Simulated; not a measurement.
## Single-point calculation of ZnAg3

- system: ZnAg3 (I4/mmm, 4 atoms in the cell)
- method: DFT PBEsol, scalar-relativistic, plane waves, PAW, no spin polarisation

The structure derives from a Materials Project entry.

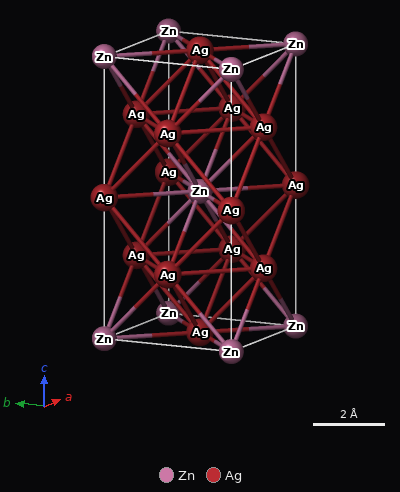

The input geometry (ball-and-stick view of the cell 2 times as large as that of the calculation, set on its symmetry axes, seen at an oblique angle). Near neighbours in the crystal (not all of them lie inside the picture): Zn has 12 Ag at 2.85 to 2.86 Å; Ag has 8 Ag at 2.85 to 2.86 Å and 4 Zn at 2.85 to 2.86 Å.

## Summary

```tsv
quantity	value
outcome	converged
space group (tolerance 0.01 Å)	I4/mmm (139)
electrons treated	69
free energy	−25847.7671 eV
Fermi energy	15.955 eV
gap on the k-point mesh	none (metallic)
pressure	−3.37 GPa
largest force (length of the vector)	under 0.001 eV/Å
hardware	1 thread of Arm Neoverse N1, 98 GiB of memory available, shared host
wall time	51 s
peak memory	0.45 GiB
```

## The input
```yaml
crystal:
  lattice:
    - [4.02677824, 0.0, 0.0]
    - [0.0, 4.02677824, 0.0]
    - [-2.01338912, -2.01338912, 4.07203677]
  atoms:
    - { symbol: Zn, position: [0.0, 0.0, 0.0] }
    - { symbol: Ag, position: [0.25, 0.75, 0.5] }
    - { symbol: Ag, position: [0.75, 0.25, 0.5] }
    - { symbol: Ag, position: [0.5, 0.5, 0.0] }
basis:
  ecutwfc: 420
  fft_grid_basis: typed
kpoints:
  mp_grid: { grid: [10, 10, 10] }
hamiltonian:
  xc: pbesol
  pseudopotentials: { kind: paw }
scf:
  occupations: { method: gaussian, width: 0.05 }
output:
  forces: true
  stress: true
  eigenvalues: true
  bader: true
  write_density: true
  volumetric_format: npy
```

Run as:
```bash
dft run input.yaml --threads 1 --pin off --max-ram 2560MiB --backend cpu --events-out ev --progress --plain --runs-dir out
```

## What the program printed
```
Engine: dft, aarch64-unknown-linux-gnu
Pseudopotentials: kind: paw
Pseudopotential: Zn, paw, valence charge 12, recommended cutoff 420 eV (normal), Zn.paw
Pseudopotential: Ag, paw, valence charge 19, recommended cutoff 420 eV (normal), Ag.paw
Functional definition: PBEsol
  exchange = pbesol_x
  correlation = pbesol_c
Crystal: 4 atoms, lattice volume = 66.028 Å³
Basis set: ecut = 420 eV, 1329 PW (Γ), exchange–correlation on 54×54×72 points (8 copies of the dense FFT grid, shifted against one another)
Bands: 42, of which v1, the nominal top of the filled ones, is band 35 counted from 1 (34 counted from 0)
Symmetry: 16 space group operations
Space group: I4/mmm (ITA 139), of the structure as read, at distance tolerance 4.0e-5 Å
k-points: 102 of 1000
Non-local potential: Zn, projectors of the file, l = 0: 2, l = 1: 2, l = 2: 3, l = 3: 1
Non-local potential: Ag, projectors of the file, l = 0: 3, l = 1: 2, l = 2: 2, l = 3: 1
PAW form: soft (Blöchl's): semilocal exchange-correlation on the pseudo side does not see the compensation charge
PAW frozen core: Zn, regenerated for the run's functional, and the local potential with it (the file was generated under x = pbe(κ = 0.804, μ = 0.2195149727645171), c = pbe(β = 0.06672455060314922))
PAW frozen core: Ag, regenerated for the run's functional, and the local potential with it (the file was generated under x = pbe(κ = 0.804, μ = 0.2195149727645171), c = pbe(β = 0.06672455060314922))
PAW one-centre angular grid: Zn, 590 points (default); XC on 64 Gauss nodes
PAW one-centre angular grid: Ag, 590 points (default); XC on 64 Gauss nodes
Initial density: superposition of atomic densities (neutral atoms: chi_scale 0, normalization atom), corrected by the library's trained network
Initial wavefunctions: pseudopotential atomic-orbital guess
Functional: x = pbesol(κ = 0.804, μ = 0.12345679012345678), c = pbesol(β = 0.046)
SCF iter   1: F=—  HF=-25847.778139 eV  |F-HF|=—  |Δ(HF+E_count)|=         —  Δρ=8.57e-3  dr2=4.23e-2  ethr=1.77e-3  ⟨swp⟩=6.2  Hψ=15235  notcnv=0  defer=14
preconditioner: auto → Kerker (q_TF=auto, 2.748 Å⁻¹)  [metal: Δε(μ)=0.031 eV  Ē_g=11.100 eV  σ=0.050 eV  W_gap=0.33  n_scr=22 (ndim 8)  ℏωp=30.7 eV  f_vac=0.000  D(μ)=2.02/eV (n_scr^D=14)]
SCF iter   2: F=—  HF=-25847.768080 eV  |F-HF|=—  |Δ(HF+E_count)|=   1.01e-2  Δρ=2.14e-3  dr2=2.49e-3  ethr=6.12e-5  ⟨swp⟩=2.0  Hψ=7882  notcnv=0  defer=214
SCF iter   3: F=—  HF=-25847.767323 eV  |F-HF|=—  |Δ(HF+E_count)|=   7.58e-4  Δρ=1.19e-3  dr2=6.56e-4  ethr=3.61e-6  ⟨swp⟩=2.0  Hψ=5973  notcnv=0  defer=214
SCF iter   4: F=—  HF=-25847.767172 eV  |F-HF|=—  |Δ(HF+E_count)|=   1.51e-4  Δρ=5.21e-4  dr2=1.17e-4  ethr=9.51e-7  ⟨swp⟩=2.0  Hψ=4904  notcnv=0  defer=214
SCF iter   5: F=—  HF=-25847.767136 eV  |F-HF|=—  |Δ(HF+E_count)|=   3.59e-5  Δρ=1.46e-4  dr2=1.78e-5  ethr=1.70e-7  ⟨swp⟩=2.6  Hψ=7145  notcnv=0  defer=214
SCF iter   6: F=—  HF=-25847.767131 eV  |F-HF|=—  |Δ(HF+E_count)|=   4.73e-6  Δρ=4.93e-5  dr2=1.65e-6  ethr=2.58e-8  ⟨swp⟩=2.0  Hψ=6169  notcnv=0  defer=214
SCF iter   7: F=—  HF=-25847.767130 eV  |F-HF|=—  |Δ(HF+E_count)|=   5.04e-7  Δρ=1.79e-5  dr2=2.41e-7  ethr=2.39e-9  ⟨swp⟩=2.0  Hψ=5917  notcnv=0  defer=214
SCF iter   8: F=-25847.767130 eV  HF=-25847.767130 eV  |F-HF|=2.45e-8  |Δ(HF+E_count)|=   4.07e-8  Δρ=7.55e-6  dr2=4.41e-8  ethr=1.45e-10  ⟨swp⟩=8.0  Hψ=17445  notcnv=0
SCF 1 converged in 8 iterations: F = -25847.767130 eV  dr2 = 4.41e-8
  greatest PAW one-centre occupation: 1.001 electrons in one spin orbital (limit 2), on the Ag atom at site 2 (counted from 0), in its partial waves of l = 0
```

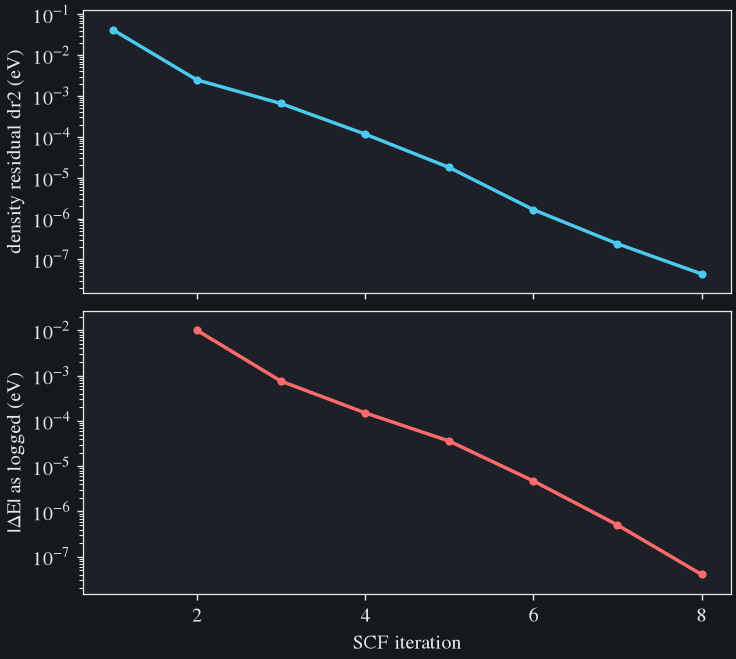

Convergence of the self-consistent field: density residual dr2 and size of the energy change against the SCF iteration. The residual falls at every step.

```
SCF converged after 8 iterations
Free energy (F): -25847.767130 eV
Harris-Foulkes:  -25847.767130 eV  (|F-HF|=2.45e-8)
Internal energy: -25847.764567 eV  (E = F + TS)
E sigma→0 (E₀):  -25847.765849 eV
Entropy (-TS):   -0.002564 eV (-0.641 meV/atom)
Fermi energy:    15.954665 eV
--- Per-component energies (eV) ---
  E_band       = -684.452681
  E_kinetic    = 1711.861882
  E_local      = -8268.144997  (includes V_loc(G=0)·N_el)
  E_nonlocal   = 860.222707
  E_hartree    = 3696.870839
  E_xc         = -686.969347
  E_vxc        = -755.930676  (∫ρ·V_xc dr)
  E_paw        = -13292.363459  (= ΣΔE_a)
  E_vpaw       = -1626.198539  (= ΣTr[D̂ρ^β])
  E_aug_tail   = 0.000586  (compensation charges beyond the density's cutoff)
  E_ewald      = -9871.008349
  E_core_change = 1.765572  (= ΣΔE_core)
  E_smearing   = -0.002564  (= −TS)
  E_closure    = 0.000000  (closes the sum)
  Σ components = -25847.767130   (vs F -25847.767130, Δ=0.00e0)
--- Forces (eV/Å), atoms counted from 1 ---
  atom   1  Zn     0.00000000     0.00000000     0.00000000
  atom   2  Ag    -0.00000000     0.00000000     0.00000000
  atom   3  Ag    -0.00000000     0.00000000     0.00000000
  atom   4  Ag     0.00000000     0.00000000     0.00000000
  max |Σ_I F_I| component: 3.47e-18 eV/Å
--- Stress (GPa, compression-positive) ---
       -3.275989       0.000000       0.000000
        0.000000      -3.275989       0.000000
        0.000000       0.000000      -3.572496
  P = ⅓ Tr σ = -3.3748 GPa (-33.748 kbar)
--- Band table (eV; the first three rows and the last of 102) ---
  k-point 0: bands = ["-76.2013", "-76.1831", "-76.1759", "-39.7493", "-39.7295", "-39.7295", "-39.6978", "-39.6978", "-39.6888", "-39.6270", "-39.6270", "-39.6162", "7.2719", "8.4817", "8.5057", "8.6057", "8.7348", "8.7348", "9.8707", "10.0303", "10.0454", "10.5087", "10.5087", "10.7997", "10.7997", "11.1391", "11.8365", "11.9662", "11.9907", "12.4768", "12.4768", "12.4901", "13.0945", "16.5256", "20.0155", "20.4565", "20.4565", "21.0980", "21.0980", "21.7585", "22.7184", "23.1582"]
  k-point 1: bands = ["-76.2009", "-76.1831", "-76.1762", "-39.7465", "-39.7327", "-39.7327", "-39.6940", "-39.6940", "-39.6888", "-39.6277", "-39.6277", "-39.6191", "7.3725", "8.4973", "8.5165", "8.5863", "8.7138", "8.7138", "9.6707", "10.0436", "10.2001", "10.3819", "10.3819", "11.0252", "11.0252", "11.0456", "11.8213", "11.9793", "12.0899", "12.4453", "12.4453", "12.4950", "13.0944", "15.8582", "19.5881", "19.5881", "20.2995", "21.9976", "21.9976", "22.2429", "22.4561", "23.6013"]
  k-point 2: bands = ["-76.2000", "-76.1831", "-76.1771", "-39.7391", "-39.7391", "-39.7386", "-39.6886", "-39.6857", "-39.6857", "-39.6295", "-39.6295", "-39.6274", "7.6657", "8.5344", "8.5347", "8.5452", "8.6595", "8.6595", "9.4378", "10.0385", "10.2664", "10.2664", "10.3535", "10.8692", "11.4004", "11.4004", "11.7814", "12.0143", "12.2703", "12.3773", "12.3773", "12.5191", "13.0942", "14.5709", "18.5417", "18.5417", "20.5874", "22.1869", "23.1444", "23.1444", "23.2352", "24.3916"]
  k-point 101: bands = ["-76.1901", "-76.1901", "-76.1798", "-39.7646", "-39.7393", "-39.7353", "-39.7239", "-39.6624", "-39.6511", "-39.6340", "-39.6287", "-39.6287", "8.5212", "8.5408", "8.6225", "8.7824", "8.8569", "9.1084", "10.1310", "10.1444", "10.1484", "10.7863", "10.8785", "11.1343", "11.3229", "11.3654", "11.6303", "11.6387", "12.0445", "12.1203", "12.2030", "12.5281", "14.0753", "14.3512", "14.8135", "14.9363", "19.1423", "19.8455", "20.6818", "21.0326", "27.4375", "28.0141"]
--- Bader charges: 4 sites ---
  site symbol  charge [e]  shift [e]
     0     Zn      0.3585     0.0003
     1     Ag     -0.1156     0.0001
     2     Ag     -0.1156     0.0001
     3     Ag     -0.1273     0.0002
  estimated error of the sums over rays = 4.3e-4 e
```

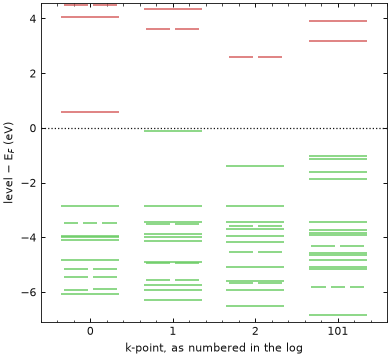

Kohn–Sham levels near the Fermi level (dotted) at the few k-points that the log prints; levels within 0.02 eV of each other stand side by side. The system is metallic on the full mesh.
